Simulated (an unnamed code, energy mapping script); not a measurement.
# GdPd3: energy mapping under LDA

Wanted: the magnetic order of GdPd3, its couplings and an estimate of its ordering temperature, by LDA.

Program: the unnamed code. Level of theory: LDA; plane waves, collinear spin, no spin–orbit coupling. Results are calculated unless marked as measured.

The database entry behind the starting cell differs from later determinations by our own check (about 0.3 % short), so it need not match the best structure at ambient conditions.

**1. Starting point**

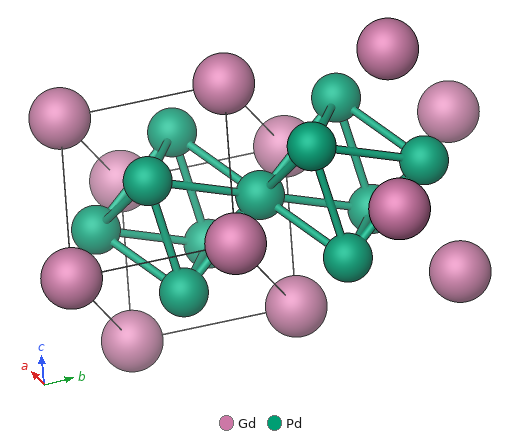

Start, viewed from a free direction; gadolinium pink, palladium teal. 1×2×1 cells are drawn. Some periodic images of atoms are drawn too.

A plain semilocal functional is the cheapest rung. It tends to spread open shells too far.

**2. Parallel start in cell A (8 atoms)**

Each cell gets its own parallel run on the same mesh, so that most of the mesh error cancels in the differences.

File input.yaml:

```yaml
crystal:
  lattice:
    - [-4.08, 0.0, -4.08]
    - [0.0, -4.08, -4.08]
    - [-4.08, -4.08, 0.0]
  atoms:
    - { symbol: Gd, position: [0.5, 0.5, 0.5], spin: 7.0 }
    - { symbol: Gd, position: [0.0, 0.0, 0.0], spin: 7.0 }
    - { symbol: Pd, position: [0.5, 0.0, 0.5] }
    - { symbol: Pd, position: [0.0, 0.5, 0.0] }
    - { symbol: Pd, position: [0.0, 0.5, 0.5] }
    - { symbol: Pd, position: [0.5, 0.0, 0.0] }
    - { symbol: Pd, position: [0.5, 0.5, 0.0] }
    - { symbol: Pd, position: [0.0, 0.0, 0.5] }
magnetization:
  spin_polarized: true
kpoints:
  mp_grid: { grid: [8, 8, 8] }
hamiltonian:
  xc: lda
scf:
  occupations: { method: fermi_dirac, width: 0.1 }
output:
  eigenvalues: true
```

Command:

```sh
$ dft run input.yaml --threads 4 --pin off --max-ram 8192MiB --backend cpu --events-out ev --progress --plain --runs-dir out
```

Numbers of over 12 decimals in the logs are rounded to 6 here.

Log:

```text
Engine: dft, aarch64-unknown-linux-gnu
Pseudopotentials: kind: paw
Pseudopotential: Gd, paw, valence charge 18, recommended cutoff 420 eV (normal), Gd.paw
Pseudopotential: Pd, paw, valence charge 18, recommended cutoff 420 eV (normal), Pd.paw
Functional definition: SPW92
  exchange = slater_x
  correlation = pw_c
Crystal: 8 atoms, lattice volume = 135.835 Å³
Basis set: ecut = 420 eV, 2685 PW (Γ)
Bands: 95, of which v1, the nominal top of the filled ones, is band 72 counted from 1 (71 counted from 0)
Symmetry: 96 space group operations
Space group: Pm-3m (ITA 221), of the structure as read, at distance tolerance 5.1e-5 Å
Magnetic group: BNS 221.92 (UNI 1594), of the structure as read, at distance tolerance 5.1e-5 Å
k-points: 29 of 512
Non-local potential: Gd, projectors of the file, l = 0: 3, l = 1: 2, l = 2: 2, l = 3: 3
Non-local potential: Pd, projectors of the file, l = 0: 2, l = 1: 2, l = 2: 2, l = 3: 1
PAW form: soft (Blöchl's): semilocal exchange-correlation on the pseudo side does not see the compensation charge
PAW frozen core: Gd, regenerated for the run's functional, and the local potential with it (the file was generated under x = pbe(κ = 0.804, μ = 0.219515), c = pbe(β = 0.066725))
PAW frozen core: Pd, regenerated for the run's functional, and the local potential with it (the file was generated under x = pbe(κ = 0.804, μ = 0.219515), c = pbe(β = 0.066725))
PAW one-centre angular grid: Gd, 590 points (default); XC on 64 Gauss nodes
PAW one-centre angular grid: Pd, 590 points (default); XC on 64 Gauss nodes
Initial density: superposition of atomic densities (chi_scale 0.1, normalization cell, long waves kept (reshape's long-wave potential 0.00 eV rms))
Starting moments: Σ|m| = 14 μB on 2 of 8 sites
Initial wavefunctions: pseudopotential atomic-orbital guess
Functional: x = slater, c = lda
SCF iter   1: F=—  HF=-59366.997786 eV  |F-HF|=—  |Δ(HF+E_count)|=         —  Δρ=1.82e-1 (↑1.81e-1 ↓1.82e-1)  dr2=3.00e2  dr2_m=3.19e-2  M=14.045 μB ∫|m|=14.175 μB  β_m=0.30  ethr=3.10e-3  ⟨swp⟩=5.3  Hψ=19417  notcnv=0  defer=6
Mixer restart at iter 1: flushing history
preconditioner: auto → Kerker (q_TF=auto, 2.755 Å⁻¹)  [metal: Δε(μ)=0.010 eV  Ē_g=8.332 eV  σ=0.100 eV  W_gap=0.03  n_scr=58 (ndim 8)  ℏωp=30.6 eV  f_vac=0.000  D(μ)=8.56/eV (n_scr^D=88)]
spin=Collinear: Kerker preconditioning applied to the charge; magnetization (m = ρ↑ − ρ↓) channel mixes plain (no charge-response kernel on spin).
SCF iter   2: F=—  HF=-59331.174724 eV  |F-HF|=—  |Δ(HF+E_count)|=    3.58e1  Δρ=5.11e-2 (↑4.71e-2 ↓5.11e-2)  dr2=2.21e1  dr2_m=5.24e-2  M=13.973 μB ∫|m|=13.973 μB  β_m=0.35  ethr=3.10e-3  ⟨swp⟩=4.0  Hψ=13111  notcnv=0  defer=61
SCF iter   3: F=—  HF=-59327.662710 eV  |F-HF|=—  |Δ(HF+E_count)|=    3.51e0  Δρ=2.03e-2 (↑1.92e-2 ↓2.03e-2)  dr2=1.82e0  dr2_m=8.26e-2  M=13.977 μB ∫|m|=13.977 μB  β_m=0.44  ethr=3.10e-3  ⟨swp⟩=2.2  Hψ=9789  notcnv=0  defer=190
SCF iter   4: F=—  HF=-59327.620323 eV  |F-HF|=—  |Δ(HF+E_count)|=   4.24e-2  Δρ=1.33e-2 (↑9.58e-3 ↓1.33e-2)  dr2=3.66e-1  dr2_m=5.57e-2  M=14.021 μB ∫|m|=14.021 μB  β_m=0.65  ethr=1.26e-3  ⟨swp⟩=2.0  Hψ=6810  notcnv=0  defer=284
SCF iter   5: F=—  HF=-59328.059420 eV  |F-HF|=—  |Δ(HF+E_count)|=   4.39e-1  Δρ=8.28e-3 (↑1.87e-3 ↓8.28e-3)  dr2=1.34e-1  dr2_m=2.08e-2  M=14.084 μB ∫|m|=14.087 μB  β_m=0.82  ethr=2.54e-4  ⟨swp⟩=2.1  Hψ=10418  notcnv=0  defer=292
SCF iter   6: F=—  HF=-59328.150938 eV  |F-HF|=—  |Δ(HF+E_count)|=   9.15e-2  Δρ=1.29e-3 (↑1.22e-3 ↓1.29e-3)  dr2=1.28e-2  dr2_m=1.33e-4  M=14.106 μB ∫|m|=14.119 μB  β_m=0.82  ethr=9.30e-5  ⟨swp⟩=2.0  Hψ=9420  notcnv=0  defer=295
SCF iter   7: F=—  HF=-59328.151797 eV  |F-HF|=—  |Δ(HF+E_count)|=   8.59e-4  Δρ=6.67e-4 (↑4.61e-4 ↓6.67e-4)  dr2=3.76e-3  dr2_m=4.09e-5  M=14.104 μB ∫|m|=14.113 μB  β_m=0.91  ethr=8.92e-6  ⟨swp⟩=2.0  Hψ=8600  notcnv=0  defer=291
SCF iter   8: F=—  HF=-59328.150953 eV  |F-HF|=—  |Δ(HF+E_count)|=   8.44e-4  Δρ=2.48e-4 (↑2.48e-4 ↓2.05e-4)  dr2=4.79e-4  dr2_m=5.42e-6  M=14.103 μB ∫|m|=14.111 μB  β_m=0.96  ethr=2.61e-6  ⟨swp⟩=2.0  Hψ=7372  notcnv=0  defer=291
SCF iter   9: F=—  HF=-59328.150806 eV  |F-HF|=—  |Δ(HF+E_count)|=   1.47e-4  Δρ=7.23e-5 (↑6.04e-5 ↓7.23e-5)  dr2=4.75e-5  dr2_m=2.46e-7  M=14.103 μB ∫|m|=14.111 μB  β_m=0.98  ethr=3.33e-7  ⟨swp⟩=2.1  Hψ=6732  notcnv=0  defer=291
SCF iter  10: F=—  HF=-59328.150797 eV  |F-HF|=—  |Δ(HF+E_count)|=   8.85e-6  Δρ=1.18e-5 (↑4.63e-6 ↓1.18e-5)  dr2=3.84e-7  dr2_m=3.00e-8  M=14.103 μB ∫|m|=14.111 μB  β_m=0.95  ethr=3.30e-8  ⟨swp⟩=2.2  Hψ=8410  notcnv=0  defer=291
SCF iter  11: F=—  HF=-59328.150797 eV  |F-HF|=—  |Δ(HF+E_count)|=   1.61e-7  Δρ=2.64e-6 (↑2.45e-6 ↓2.64e-6)  dr2=1.55e-8  dr2_m=3.30e-9  M=14.103 μB ∫|m|=14.111 μB  β_m=0.98  ethr=2.67e-10  ⟨swp⟩=2.0  Hψ=9529  notcnv=0  defer=291
SCF iter  12: F=-59328.150797 eV  HF=-59328.150797 eV  |F-HF|=1.67e-8  |Δ(HF+E_count)|=   2.65e-8  Δρ=2.21e-6 (↑9.76e-7 ↓2.21e-6)  dr2=1.92e-8  dr2_m=6.60e-10  M=14.103 μB ∫|m|=14.111 μB  ethr=1.08e-11  ⟨swp⟩=9.0  Hψ=20781  notcnv=0
SCF 1 converged in 12 iterations: F = -59328.150797 eV  dr2 = 1.92e-8
  greatest PAW one-centre occupation: 0.998 electrons in one spin orbital (limit 2), on the Gd atom at site 1 (counted from 0), in its partial waves of l = 0
SCF converged after 12 iterations
Magnetization: 14.1031 μB (79.0515 up, 64.9485 down)
Absolute magnetization: 14.1139 μB (∫|ρ↑−ρ↓|, with the PAW one-centre terms)
Spin contamination: 0.1384 ħ² per cell (⟨S²⟩ above its minimum at these occupations)
Per-site moments (μB) at R_I (Å): [(6.913494, 1.190061), (6.913494, 1.190061), (0.011276, 1.190061), (0.011276, 1.190061), (0.011276, 1.190061), (0.011276, 1.190061), (0.011276, 1.190061), (0.011276, 1.190061)]
Free energy (F): -59328.150797 eV
Harris-Foulkes:  -59328.150797 eV  (|F-HF|=1.67e-8)
Internal energy: -59328.039388 eV  (E = F + TS)
E sigma→0 (E₀):  -59328.095093 eV
Entropy (-TS):   -0.111410 eV (-13.926 meV/atom)
Fermi energy:    18.502560 eV
--- Per-component energies (eV) ---
  E_band       = -757.972125
  E_kinetic    = 3906.688016
  E_local      = -14388.508060  (includes V_loc(G=0)·N_el)
  E_nonlocal   = 1930.154835
  E_hartree    = 5897.052973
  E_xc         = -1475.242380
  E_vxc        = -1781.456655  (∫ρ·V_xc dr)
  E_paw        = -34233.646106  (= ΣΔE_a)
  E_vpaw       = -2218.966170  (= ΣTr[D̂ρ^β])
  E_aug_tail   = 0.001074  (compensation charges beyond the density's cutoff)
  E_ewald      = -20971.182209
  E_core_change = 6.642469  (= ΣΔE_core)
  E_smearing   = -0.111410  (= −TS)
  E_closure    = 0.000000  (closes the sum)
  Σ components = -59328.150797   (vs F -59328.150797, Δ=0.00e0)
--- Band table (eV; the first three rows and the last of 58) ---
  k-point 0 ↑: bands = [... 68 lower, 17.4501, 17.4501, 17.9664, 18.0939, 18.0939, 18.0939, 18.4183, 18.4183, ... 19 higher]
  k-point 1 ↑: bands = [... 68 lower, 17.4253, 17.4253, 17.8611, 17.8611, 17.8876, 18.0998, 18.2148, 18.2148, ... 19 higher]
  k-point 2 ↑: bands = [... 68 lower, 17.3130, 17.3130, 17.3599, 17.3599, 17.6195, 17.6510, 17.6739, 17.6739, ... 19 higher]
  k-point 28 ↓: bands = [... 68 lower, 20.0261, 20.0261, 20.0762, 20.0762, 20.0834, 20.0834, 20.0988, 20.0988, ... 19 higher]
```

Run time: 23 s. Hardware: 4 threads of Arm Neoverse V1, shared host; peak memory 0.88 GiB.

Spin moment in the sphere by atom:

| atom | spin moment in the sphere (μB) |
| --- | --- |
| Gd1 | 6.91 |
| Gd2 | 6.91 |
| Pd3 | 0.01 |
| Pd4 | 0.01 |
| Pd5 | 0.01 |
| Pd6 | 0.01 |
| Pd7 | 0.01 |
| Pd8 | 0.01 |

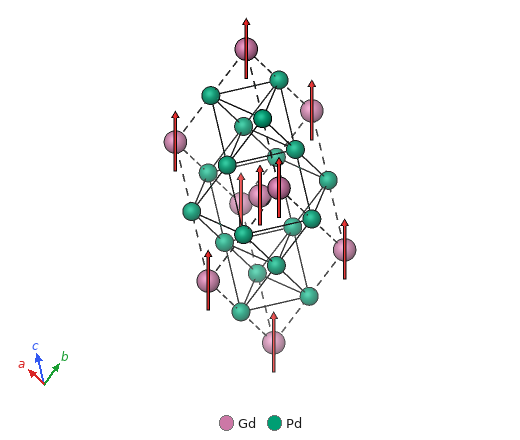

Spin moment in the sphere as arrows, the longest 6.91 μB. Up and down stand for the sign. Arrows give size and sign along the axis of quantisation, drawn up and down the page. Some periodic images of atoms are drawn too.

The run ends ferromagnetic.

**3. Compensated +− start in cell A (8 atoms)**

This order reverses 6 of the 6 neighbours at 4.08 Å, 0 of the 12 neighbours at 5.77 Å and 8 of the 8 neighbours at 7.07 Å, counted for an average magnetic atom.

Changes to input.yaml since step 2:

```diff
@@ -7,3 +7,3 @@
     - { symbol: Gd, position: [0.5, 0.5, 0.5], spin: 7.0 }
-    - { symbol: Gd, position: [0.0, 0.0, 0.0], spin: 7.0 }
+    - { symbol: Gd, position: [0.0, 0.0, 0.0], spin: -7.0 }
     - { symbol: Pd, position: [0.5, 0.0, 0.5] }
```

Log:

```text
[...]
Crystal: 8 atoms, lattice volume = 135.835 Å³
Basis set: ecut = 420 eV, 2685 PW (Γ)
Bands: 95, of which v1, the nominal top of the filled ones, is band 72 counted from 1 (71 counted from 0)
Symmetry: 48 space group operations
[...]
k-points: 29 of 512
[...]
Starting moments: Σ|m| = 14 μB on 2 of 8 sites
Starting magnetic order: antiferromagnet; a translation exchanges its spin sublattices: spin-degenerate at every k-point
[...]
SCF iter   1: F=—  HF=-59366.968019 eV  |F-HF|=—  |Δ(HF+E_count)|=         —  Δρ=1.81e-1 (↑1.81e-1 ↓1.81e-1)  dr2=2.97e2  dr2_m=2.20e-2  M=0.000 μB ∫|m|=13.983 μB  β_m=0.30  ethr=3.10e-3  ⟨swp⟩=5.2  Hψ=9714  notcnv=0  defer=54
[...]
SCF iter  12: F=-59328.157496 eV  HF=-59328.157496 eV  |F-HF|=1.09e-8  |Δ(HF+E_count)|=   2.53e-8  Δρ=1.28e-6 (↑1.28e-6 ↓1.28e-6)  dr2=1.27e-8  dr2_m=1.79e-10  M=0.000 μB ∫|m|=14.105 μB  ethr=1.16e-11  ⟨swp⟩=9.3  Hψ=10182  notcnv=0
SCF 1 converged in 12 iterations: F = -59328.157496 eV  dr2 = 1.27e-8
[...]
SCF converged after 12 iterations
Magnetization: 0.0000 μB (72.0000 up, 72.0000 down)
Absolute magnetization: 14.1138 μB (∫|ρ↑−ρ↓|, with the PAW one-centre terms)
[...]
Per-site moments (μB) at R_I (Å): [(6.917398, 1.190061), (-6.917398, 1.190061), (2.2843313482876184e-16, 1.190061), (-2.2843313482876184e-16, 1.190061), (-1.5883658375433737e-15, 1.190061), (1.5883658375433737e-15, 1.190061), (-5.537925782025364e-16, 1.190061), (5.537925782025364e-16, 1.190061)]
Free energy (F): -59328.157496 eV
[...]
Internal energy: -59328.043966 eV  (E = F + TS)
E sigma→0 (E₀):  -59328.100731 eV
Entropy (-TS):   -0.113530 eV (-14.191 meV/atom)
Fermi energy:    18.494274 eV
[...]
--- Band table (eV; the first three rows and the last of 58) ---
  k-point 0 ↑: bands = [... 68 lower, 18.4182, 18.4182, 19.0169, 19.8450, 19.8450, 19.8450, 19.9574, 19.9574, ... 19 higher]
  k-point 1 ↑: bands = [... 68 lower, 18.2065, 18.3651, 18.5343, 19.8037, 19.8902, 19.8902, 19.9650, 19.9698, ... 19 higher]
  k-point 2 ↑: bands = [... 68 lower, 17.6576, 18.1168, 18.2807, 19.5186, 19.9770, 19.9770, 19.9803, 20.0036, ... 19 higher]
  k-point 28 ↓: bands = [... 68 lower, 17.1959, 17.6848, 17.7275, 17.7297, 17.7427, 20.0299, 20.0659, 20.0659, ... 19 higher]
```

Wall time 17 s (4 threads); peak memory 0.85 GiB.

Spin moment in the sphere by atom:

| atom | spin moment in the sphere (μB) |
| --- | --- |
| Gd1 | 6.92 |
| Gd2 | -6.92 |
| Pd3 | 0.00 |
| Pd4 | 0.00 |
| Pd5 | 0.00 |
| Pd6 | 0.00 |
| Pd7 | 0.00 |
| Pd8 | 0.00 |

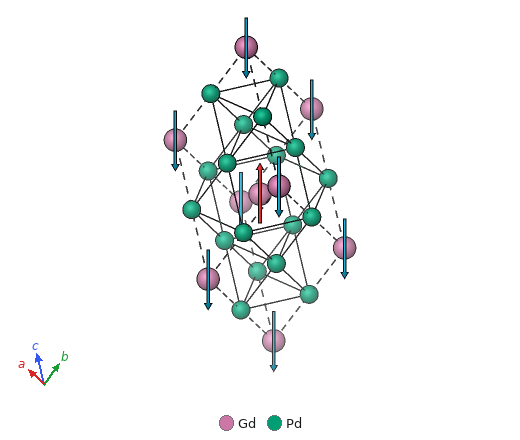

Spin moment in the sphere as arrows, the longest 6.92 μB. Up and down stand for the sign. Arrows give size and sign along the axis of quantisation, drawn up and down the page. The two directions have two colours. Some periodic images of atoms are drawn too.

The run ends antiferromagnetic, 2.82 meV a magnetic atom below the parallel order of its cell (energies taken at zero occupation width, not the printed F).

**4. Parallel start in cell B (8 atoms)**

The parallel order again, as the reference for this cell.

This run holds the same structure in another cell (a 5.770 → 4.080 Å, α 60.0 → 90.0°, β 60.0 → 90.0°, γ 60.0 → 90.0°).

input.yaml, the sections that differ from step 3:

```yaml
crystal:
  lattice:
    - [-4.08, 0.0, 0.0]
    - [0.0, 4.08, 4.08]
    - [0.0, 4.08, -4.08]
  atoms:
    - { symbol: Gd, position: [0.0, 0.0, 0.0], spin: 7.0 }
    - { symbol: Gd, position: [0.0, 0.5, 0.5], spin: 7.0 }
    - { symbol: Pd, position: [0.0, 0.5, 0.0] }
    - { symbol: Pd, position: [0.0, 0.0, 0.5] }
    - { symbol: Pd, position: [0.5, 0.25, 0.75] }
    - { symbol: Pd, position: [0.5, 0.75, 0.25] }
    - { symbol: Pd, position: [0.5, 0.25, 0.25] }
    - { symbol: Pd, position: [0.5, 0.75, 0.75] }
kpoints:
  mp_grid: { grid: [10, 7, 7] }
# magnetization, hamiltonian, scf, output: as in step 3
```

Log:

```text
[...]
Crystal: 8 atoms, lattice volume = 135.835 Å³
Basis set: ecut = 420 eV, 2665 PW (Γ)
Bands: 95, of which v1, the nominal top of the filled ones, is band 72 counted from 1 (71 counted from 0)
Symmetry: 32 space group operations
[...]
k-points: 60 of 490
[...]
Starting moments: Σ|m| = 14 μB on 2 of 8 sites
[...]
k-point 0 ↑: bands = [... 68 lower, 16.7524, 16.7524, 17.0874, 17.1308, 17.4482, 17.4508, 17.5381, 17.9658, ... 19 higher]
  k-point 1 ↑: bands = [... 68 lower, 16.5976, 16.7806, 17.0323, 17.2555, 17.4104, 17.4449, 17.7369, 17.8973, ... 19 higher]
  k-point 2 ↑: bands = [... 68 lower, 16.8640, 16.8780, 16.9218, 17.2974, 17.4341, 17.5277, 17.5560, 17.8391, ... 19 higher]
  k-point 59 ↓: bands = [... 68 lower, 19.9663, 19.9700, 20.0685, 20.0689, 20.0756, 20.0757, 20.0835, 20.0866, ... 19 higher]
[key lines of the parts left out:]
SCF converged after 12 iterations
Magnetization: 14.1237 μB (79.0618 up, 64.9382 down)
Free energy (F): -59328.152022 eV
Fermi energy:    18.502577 eV
```

Elapsed: 47 s, on 4 threads; peak memory 1.2 GiB; 3.1 min of CPU time.

The run ends ferromagnetic. For each magnetic atom its energy differs from the parallel run of the first cell by -1.34 meV, an error that one common reference would have brought in.

**5. Compensated +− start in cell B (8 atoms)**

This order reverses 4 of the 6 neighbours at 4.08 Å, 8 of the 12 neighbours at 5.77 Å and 0 of the 8 neighbours at 7.07 Å, counted for an average magnetic atom.

Changes to input.yaml since step 4:

```diff
@@ -7,3 +7,3 @@
     - { symbol: Gd, position: [0.0, 0.0, 0.0], spin: 7.0 }
-    - { symbol: Gd, position: [0.0, 0.5, 0.5], spin: 7.0 }
+    - { symbol: Gd, position: [0.0, 0.5, 0.5], spin: -7.0 }
     - { symbol: Pd, position: [0.0, 0.5, 0.0] }
```

Log:

```text
[...]
Crystal: 8 atoms, lattice volume = 135.835 Å³
Basis set: ecut = 420 eV, 2665 PW (Γ)
Bands: 95, of which v1, the nominal top of the filled ones, is band 72 counted from 1 (71 counted from 0)
Symmetry: 16 space group operations
[...]
k-points: 60 of 490
[...]
Starting moments: Σ|m| = 14 μB on 2 of 8 sites
[...]
k-point 0 ↑: bands = [... 68 lower, 17.9693, 18.4200, 18.4200, 18.4223, 19.9310, 19.9310, 19.9767, 19.9769, ... 19 higher]
  k-point 1 ↑: bands = [... 68 lower, 17.8973, 18.2183, 18.2522, 18.3791, 19.9344, 19.9449, 19.9749, 19.9891, ... 19 higher]
  k-point 2 ↑: bands = [... 68 lower, 17.8299, 17.8447, 18.1234, 18.2587, 19.8727, 19.9732, 19.9826, 20.0181, ... 19 higher]
  k-point 59 ↓: bands = [... 68 lower, 16.9287, 17.1949, 17.2214, 17.7580, 17.8333, 19.9761, 20.0597, 20.0642, ... 19 higher]
[key lines of the parts left out:]
SCF converged after 13 iterations
Magnetization: 0.0000 μB (72.0000 up, 72.0000 down)
Free energy (F): -59328.155596 eV
Fermi energy:    18.502872 eV
```

The job ended after 34 s (4 threads; peak memory 1.2 GiB; 2.2 min of CPU time).

The run ends antiferromagnetic, 1.58 meV a magnetic atom below the parallel order of its cell (energies taken at zero occupation width, not the printed F).

**6. Parallel start in cell C (8 atoms)**

The parallel order again, as the reference for this cell.

This run holds the same structure in another cell (b 5.770 → 4.080 Å, c 5.770 → 8.160 Å).

input.yaml, the sections that differ from step 5:

```yaml
crystal:
  lattice:
    - [4.08, 0.0, 0.0]
    - [0.0, 4.08, 0.0]
    - [0.0, 0.0, 8.16]
  atoms:
    - { symbol: Gd, position: [0.0, 0.0, 0.0], spin: 7.0 }
    - { symbol: Gd, position: [0.0, 0.0, 0.5], spin: 7.0 }
    - { symbol: Pd, position: [0.0, 0.5, 0.25] }
    - { symbol: Pd, position: [0.0, 0.5, 0.75] }
    - { symbol: Pd, position: [0.5, 0.0, 0.25] }
    - { symbol: Pd, position: [0.5, 0.0, 0.75] }
    - { symbol: Pd, position: [0.5, 0.5, 0.0] }
    - { symbol: Pd, position: [0.5, 0.5, 0.5] }
kpoints:
  mp_grid: { grid: [10, 10, 5] }
# magnetization, hamiltonian, scf, output: as in step 5
```

Log:

```text
[...]
Crystal: 8 atoms, lattice volume = 135.835 Å³
Basis set: ecut = 420 eV, 2699 PW (Γ)
Bands: 95, of which v1, the nominal top of the filled ones, is band 72 counted from 1 (71 counted from 0)
Symmetry: 32 space group operations
[...]
k-points: 63 of 500
[...]
Starting moments: Σ|m| = 14 μB on 2 of 8 sites
[...]
k-point 0 ↑: bands = [... 68 lower, 16.9346, 16.9812, 16.9891, 17.4511, 17.4511, 17.6384, 17.9681, 18.4203, ... 19 higher]
  k-point 1 ↑: bands = [... 68 lower, 16.8978, 17.1211, 17.3931, 17.4656, 17.6078, 17.6222, 17.9060, 18.2261, ... 19 higher]
  k-point 2 ↑: bands = [... 68 lower, 17.1648, 17.2323, 17.4069, 17.4994, 17.5908, 17.7284, 17.7433, 17.7433, ... 19 higher]
  k-point 62 ↓: bands = [... 68 lower, 19.9631, 19.9631, 20.0084, 20.0084, 20.0364, 20.0364, 20.0742, 20.0761, ... 19 higher]
[key lines of the parts left out:]
SCF converged after 14 iterations
Magnetization: 14.1292 μB (79.0646 up, 64.9354 down)
Free energy (F): -59328.149905 eV
Fermi energy:    18.521644 eV
```

It took 49 s on 4 threads; peak memory 1.3 GiB.

The run ends ferromagnetic. For each magnetic atom its energy differs from the parallel run of the first cell by -0.87 meV, an error that one common reference would have brought in.

(Continued in part 2 of 2.)

[Logs and program files are shortened in this print: banners, set-up blocks, solver, clock and traceback lines can be left out without a mark of their own.]

[Logs are printed without paths, hosts, clocks, repeated set-up lines and the standing remarks that a program may print on its own settings, such as how far it seeks lower states.]

[Hosts, paths, dates, database ids (printed as entryN), source tags and the programs' standing remarks are cut or masked in the printed files.]

[Where a cell is said to come from a database of computed structures, the database is the Materials Project.]
